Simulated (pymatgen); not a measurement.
# Diffraction lines of Lu₂SiO₅

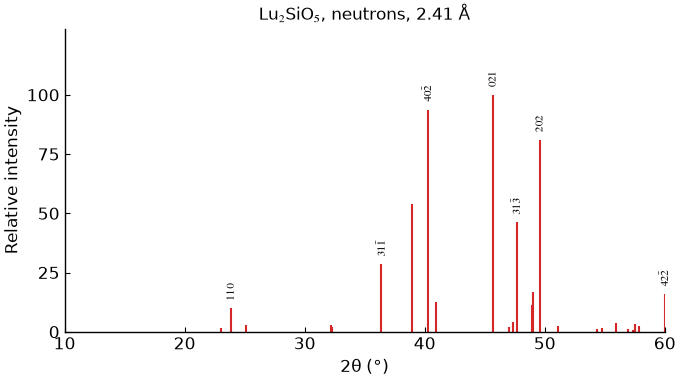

Lu₂SiO₅ (space group C2/c, No. 15), a = 14.264 Å, b = 6.646 Å, c = 10.255 Å and β = 122.2°. This is a computed pattern, not a measured one: kinematic neutron intensities for neutrons of 2.41 Å from 10° to 60°, with B factors of 0.4 to 0.7 Å², nuclear scattering alone. Only the 25 strongest lines are included.

The highest line, (021), stands at 2θ = 45.69° (d = 3.104 Å). The next strongest, (402̄) at 40.26°, reaches 94 % of it. h + k is even for every line, because the cell is C-centred. Towards low angles the pattern ends with (200) at 23.03°, from planes 6.037 Å apart.

The nine strongest lines:

| 2θ (°) | d (Å) | hkl | planes | relative intensity |
| --- | --- | --- | --- | --- |
| 36.40 | 3.859 | 311̄ | 4 | 29 |
| 38.94 | 3.616 | 312̄ | 4 | 54 |
| 40.26 | 3.502 | 402̄ | 2 | 94 |
| 40.98 | 3.442 | 310 | 4 | 12 |
| 45.69 | 3.104 | 021 | 4 | 100 |
| 47.65 | 2.983 | 313̄ | 4 | 46 |
| 49.01 | 2.905 | 113̄ | 4 | 17 |
| 49.60 | 2.873 | 202 | 2 | 81 |
| 59.99 | 2.410 | 422̄ | 4 | 16 |

Measured cost: 1.2 s on 1 thread of Arm Neoverse V2, shared host (pymatgen, neutron powder pattern, Lu2SiO5).
